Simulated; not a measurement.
**Single-point calculation of Ba4As2O**

Ba4As2O (7 atoms in the cell), computed with DFT PBE, scalar-relativistic, plane waves, PAW, no spin polarisation.

The structure derives from a Materials Project entry. Figures and captions count atoms from 1; the log counts them from 0 in places.

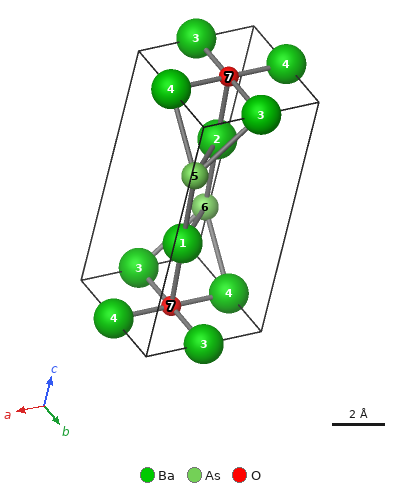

The structure as given in the input (ball-and-stick view of the cell of the calculation, seen at an oblique angle; atoms are numbered from 1 in the order of the input). An atom can appear more than once, as a periodic image.

Input file:
```yaml
crystal:
  lattice:
    - [0.0, -5.2021434504, 0.0]
    - [5.2021434504, 0.0, 0.0]
    - [-2.6010717252, 2.6010717252, 8.7021983155]
  atoms:
    - { symbol: Ba, position: [0.67539408, 0.67539408, 0.35078816] }
    - { symbol: Ba, position: [0.32460592, 0.32460592, 0.64921184] }
    - { symbol: Ba, position: [0.5, 0.0, 0.0] }
    - { symbol: Ba, position: [0.0, 0.5, 0.0] }
    - { symbol: As, position: [0.8643819, 0.8643819, 0.7287638] }
    - { symbol: As, position: [0.1356181, 0.1356181, 0.2712362] }
    - { symbol: O, position: [0.5, 0.5, 0.0] }
basis:
  ecutwfc: 420
  fft_grid_basis: typed
kpoints:
  mp_grid: { grid: [6, 6, 6] }
hamiltonian:
  xc: pbe
  pseudopotentials: { kind: paw }
scf:
  occupations: { method: gaussian, width: 0.05 }
output:
  forces: true
  stress: true
  eigenvalues: true
  bader: true
  write_density: true
  volumetric_format: npy
  elf: true
```

Launched with:
```bash
dft run input.yaml --threads 2 --pin off --max-ram 4096MiB --backend cpu --events-out ev --progress --plain --runs-dir out
```

Output:
```
Engine: dft, aarch64-unknown-linux-gnu
Pseudopotentials: kind: paw
Pseudopotential: Ba, paw, valence charge 10, recommended cutoff 420 eV (normal), Ba.paw
Pseudopotential: As, paw, valence charge 15, recommended cutoff 420 eV (normal), As.paw
Pseudopotential: O, paw, valence charge 6, recommended cutoff 420 eV (normal), O.paw
Functional definition: PBE
  parameter kappa = 0.804
  parameter beta = 0.06672455060314922
  exchange = pbe_x(kappa = kappa, mu = beta*pi^2/3)
  correlation = pbe_c(beta = beta)
Crystal: 7 atoms, lattice volume = 235.501 Å³
Basis set: ecut = 420 eV, 4605 PW (Γ), exchange–correlation on 72×72×128 points (8 copies of the dense FFT grid, shifted against one another)
Bands: 46, of which v1, the nominal top of the filled ones, is band 38 counted from 1 (37 counted from 0)
Symmetry: 16 space group operations
Space group: I4/mmm (ITA 139), of the structure as read, at distance tolerance 6.2e-5 Å
k-points: 30 of 216
Non-local potential: Ba, projectors of the file, l = 0: 3, l = 1: 2, l = 2: 2, l = 3: 2
Non-local potential: As, projectors of the file, l = 0: 2, l = 1: 2, l = 2: 3, l = 3: 1
Non-local potential: O, projectors of the file, l = 0: 2, l = 1: 2, l = 2: 1
PAW form: soft (Blöchl's): semilocal exchange-correlation on the pseudo side does not see the compensation charge
PAW one-centre angular grid: Ba, 194 points (default); XC on 64 Gauss nodes
PAW one-centre angular grid: As, 590 points (default); XC on 64 Gauss nodes
PAW one-centre angular grid: O, 110 points (default); XC on 64 Gauss nodes
Initial density: superposition of atomic densities (neutral atoms: chi_scale 0, normalization atom), corrected by the library's trained network
Initial wavefunctions: pseudopotential atomic-orbital guess
Functional: x = pbe(κ = 0.804, μ = 0.2195149727645171), c = pbe(β = 0.06672455060314922)
SCF iter   1: F=—  HF=-34086.090814 eV  |F-HF|=—  |Δ(HF+E_count)|=         —  Δρ=1.09e-3  dr2=5.65e-3  ethr=1.77e-3  ⟨swp⟩=10.5  Hψ=7353  notcnv=0
preconditioner: auto → Resta (q_TF=auto, 2.260 Å⁻¹)  ε∞=3.4  [insulator: Δε(μ)=0.729 eV  Ē_g=10.548 eV  σ=0.050 eV  W_gap=1.00  n_scr=50 (ndim 8)  ℏωp=16.4 eV  f_vac=0.008  D(μ)=0.00/eV (n_scr^D=0)  ε∞_Penn≈3.4]
SCF iter   2: F=—  HF=-34086.090658 eV  |F-HF|=—  |Δ(HF+E_count)|=   1.56e-4  Δρ=5.85e-4  dr2=5.39e-4  ethr=7.43e-6  ⟨swp⟩=2.1  Hψ=2512  notcnv=0  defer=3
SCF iter   3: F=—  HF=-34086.091008 eV  |F-HF|=—  |Δ(HF+E_count)|=   3.50e-4  Δρ=2.96e-4  dr2=1.95e-4  ethr=7.09e-7  ⟨swp⟩=2.0  Hψ=2455  notcnv=0  defer=3
SCF iter   4: F=—  HF=-34086.091158 eV  |F-HF|=—  |Δ(HF+E_count)|=   1.50e-4  Δρ=1.46e-4  dr2=4.06e-5  ethr=2.57e-7  ⟨swp⟩=2.0  Hψ=2014  notcnv=0  defer=3
SCF iter   5: F=—  HF=-34086.091283 eV  |F-HF|=—  |Δ(HF+E_count)|=   1.24e-4  Δρ=4.55e-5  dr2=6.09e-6  ethr=5.34e-8  ⟨swp⟩=2.0  Hψ=2069  notcnv=0  defer=3
SCF iter   6: F=—  HF=-34086.091282 eV  |F-HF|=—  |Δ(HF+E_count)|=   8.49e-7  Δρ=1.72e-5  dr2=7.66e-7  ethr=8.01e-9  ⟨swp⟩=2.0  Hψ=2459  notcnv=0  defer=3
SCF iter   7: F=-34086.091282 eV  HF=-34086.091282 eV  |F-HF|=1.05e-8  |Δ(HF+E_count)|=   6.73e-7  Δρ=3.29e-6  dr2=4.00e-8  ethr=1.32e-10  ⟨swp⟩=10.1  Hψ=7476  notcnv=0
SCF 1 converged in 7 iterations: F = -34086.091282 eV  dr2 = 4.00e-8
  greatest PAW one-centre occupation: 0.999 electrons in one spin orbital (limit 2), on the As atom at site 5 (counted from 0), in its partial waves of l = 2
SCF converged after 7 iterations
Free energy (F): -34086.091282 eV
Harris-Foulkes:  -34086.091282 eV  (|F-HF|=1.05e-8)
Internal energy: -34086.091282 eV  (E = F + TS)
E sigma→0 (E₀):  -34086.091282 eV
Fermi energy:    8.172810 eV
--- Per-component energies (eV) ---
  E_band       = -701.012734
  E_kinetic    = 1055.860063
  E_local      = -6004.582767  (includes V_loc(G=0)·N_el)
  E_nonlocal   = -1065.046550
  E_hartree    = 2913.482678
  E_xc         = -906.997818
  E_vxc        = -798.458620  (∫ρ·V_xc dr)
  E_paw        = -24732.202760  (= ΣΔE_a)
  E_vpaw       = 284.254903  (= ΣTr[D̂ρ^β])
  E_aug_tail   = 0.002405  (compensation charges beyond the density's cutoff)
  E_ewald      = -5346.606534
  E_smearing   = -0.000000  (= −TS)
  E_closure    = 0.000000  (closes the sum)
  Σ components = -34086.091282   (vs F -34086.091282, Δ=0.00e0)
--- Forces (eV/Å), atoms counted from 1 ---
  atom   1  Ba     0.00000000     0.00000000     0.04534039
  atom   2  Ba     0.00000000     0.00000000    -0.04534039
  atom   3  Ba     0.00000000    -0.00000000     0.00000000
  atom   4  Ba    -0.00000000     0.00000000     0.00000000
  atom   5  As     0.00000000     0.00000000    -0.01667531
  atom   6  As     0.00000000     0.00000000     0.01667531
  atom   7  O      0.00000000    -0.00000000     0.00000000
  max |Σ_I F_I| component: 3.79e-29 eV/Å
--- Stress (GPa, compression-positive) ---
       -0.404442       0.000000       0.000000
        0.000000      -0.404442       0.000000
        0.000000       0.000000      -0.223679
  P = ⅓ Tr σ = -0.3442 GPa (-3.442 kbar)
--- Band table (eV; the first three rows and the last of 30) ---
  k-point 0: bands = ["-25.9056", "-25.9056", "-25.9047", "-25.9047", "-25.8832", "-25.8832", "-25.8832", "-25.8832", "-25.8767", "-25.8767", "-20.0906", "-20.0611", "-19.4737", "-19.1769", "-9.0596", "-5.5268", "-5.4180", "-5.4180", "-5.3164", "-5.3164", "-5.2890", "-5.0856", "-5.0856", "-4.6716", "-4.4864", "-4.1564", "-4.1564", "-1.0338", "-0.6422", "5.2170", "6.0571", "6.3186", "6.3186", "7.1118", "7.1118", "7.6303", "7.6772", "7.6772", "8.9520", "9.0860", "9.1545", "9.4382", "9.5775", "9.5775", "10.0679", "10.9973"]
  k-point 1: bands = ["-25.9056", "-25.9056", "-25.9047", "-25.9047", "-25.8832", "-25.8832", "-25.8832", "-25.8832", "-25.8767", "-25.8767", "-20.0896", "-20.0622", "-19.4736", "-19.1770", "-9.0593", "-5.5275", "-5.4353", "-5.4353", "-5.2886", "-5.2886", "-5.2709", "-5.0958", "-5.0958", "-4.6977", "-4.4863", "-4.1566", "-4.1566", "-1.0095", "-0.6504", "5.1949", "6.1368", "6.3180", "6.3180", "7.0612", "7.0612", "7.4380", "7.7190", "7.7190", "8.7818", "9.0960", "9.3311", "9.7041", "9.7168", "9.7168", "9.9349", "10.8648"]
  k-point 2: bands = ["-25.9056", "-25.9056", "-25.9047", "-25.9047", "-25.8833", "-25.8833", "-25.8832", "-25.8832", "-25.8767", "-25.8766", "-20.0871", "-20.0648", "-19.4736", "-19.1770", "-9.0589", "-5.5293", "-5.4585", "-5.4585", "-5.2363", "-5.2363", "-5.2283", "-5.1245", "-5.1245", "-4.7560", "-4.4863", "-4.1571", "-4.1571", "-0.9529", "-0.6751", "5.1902", "6.2075", "6.3170", "6.3170", "6.9776", "6.9776", "7.2142", "7.7863", "7.7863", "8.5954", "9.1170", "9.4234", "9.8351", "10.1004", "10.1004", "10.1246", "10.6897"]
  k-point 29: bands = ["-25.9056", "-25.9056", "-25.9047", "-25.9047", "-25.8833", "-25.8833", "-25.8832", "-25.8832", "-25.8767", "-25.8766", "-20.0702", "-20.0696", "-19.3143", "-19.3143", "-9.7993", "-5.4957", "-5.4536", "-5.4206", "-5.3188", "-5.2862", "-5.2442", "-5.2300", "-4.5786", "-4.5696", "-3.9795", "-3.8920", "-3.8699", "-0.8923", "-0.6418", "4.4480", "4.4480", "4.7081", "6.6442", "6.6894", "6.9449", "7.3079", "7.3110", "7.4038", "9.3905", "9.5649", "10.4935", "10.6496", "10.6776", "10.8940", "11.4498", "11.9258"]
--- Bader charges: 7 sites ---
  site symbol  charge [e]  shift [e]
     0     Ba      1.2876     0.0000
     1     Ba      1.2876     0.0000
     2     Ba      1.2614     0.0000
     3     Ba      1.2614     0.0000
     4     As     -1.8312     0.0000
     5     As     -1.8312     0.0000
     6      O     -1.4354     0.0000
  estimated error of the sums over rays = 5.6e-4 e
```

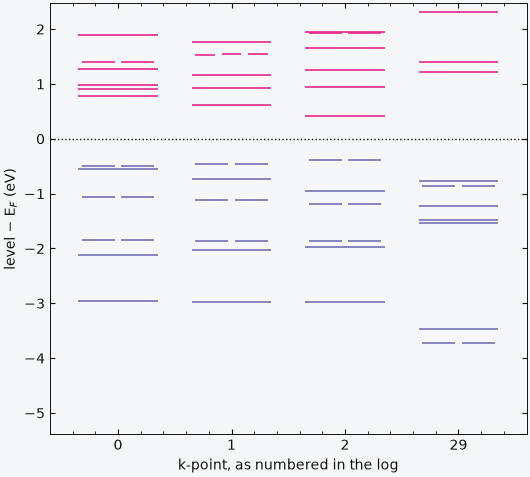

Kohn–Sham levels near the Fermi level (dotted) at the few k-points that the log prints; levels within 0.02 eV of each other stand side by side. Among these points the highest filled and lowest empty levels are 0.81 eV apart; the gap on the full mesh, 0.71 eV, has an edge at a point that isn't printed.

Summary:

| quantity | value |
| --- | --- |
| outcome | converged |
| space group (tolerance 0.01 Å) | I4/mmm (139) |
| electrons treated | 76 |
| free energy | −34086.0913 eV |
| Fermi energy | 8.173 eV |
| gap on the k-point mesh | 0.71 eV |
| pressure | −0.34 GPa |
| largest force (length of the vector) | 0.045 eV/Å |
| hardware | 2 threads of Arm Neoverse N1, 98 GiB of memory available, shared host |
| wall time | 50 s (CPU time 99 s) |
| peak memory | 0.62 GiB |
